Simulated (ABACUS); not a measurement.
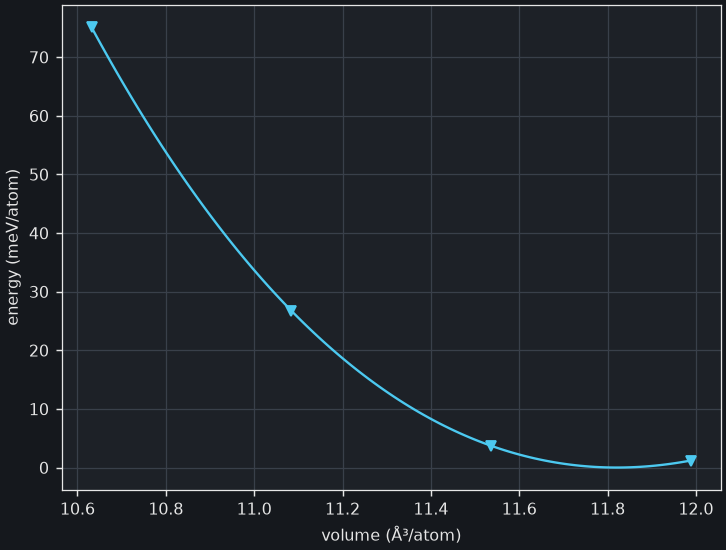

The picture above shows the energy against volume for GaN, space group P6_3mc (No. 186).

The given structure:
```
Ga N
1.0
     3.18000    0.00000    0.00000
    -1.59000    2.75396    0.00000
     0.00000    0.00000    5.16600
Ga N
2 2
Direct
  0.66667 0.33333 0.50000
  0.33333 0.66667 0.00000
  0.66667 0.33333 0.87500
  0.33333 0.66667 0.37500
```

How it was computed, with ABACUS 3.10.1: DFT in plane waves or numerical atomic orbitals with pseudopotentials, no spin polarisation; energies at scaled volumes of the given cell, shape and fractions fixed, counted from the fit's minimum, third-order Birch-Murnaghan fit. Level: PBE.

```csv
setting,value
k mesh,9×9×5
occupations,Fermi–Dirac
smearing width,0.05 eV
potentials,PseudoDojo NC SR 0.5 PBE standard
wave cutoff,1361 eV
density cutoff,5442 eV
program settings,basis TZDP
```

From this curve and the settings, what does the calculation give for the pressure at the same points?

The pressure falls from 22.27 GPa at volume 10.63 Å³/atom to −2.28 GPa at 11.99 Å³/atom, and changes sign near 11.83 Å³/atom.

```csv
volume (Å³/atom),pressure (GPa)
10.63,22.27
11.08,12.33
11.54,4.28
11.99,-2.28
```

Note: home made orbitals; shape and atomic fractions are frozen while scaling, which makes layered, chain and framework solids too stiff.

Timing: 5 timed runs behind this (PBE equation of state; inputs of 4 atoms) needed 12 to 50 s of wall time each (median 13 s), on 4 MPI ranks of AMD EPYC 9R45 (Zen 5). Launch command: `OMP_NUM_THREADS=1 mpirun -np 4 abacus > log`. The hosts were shared, so the times are rough.
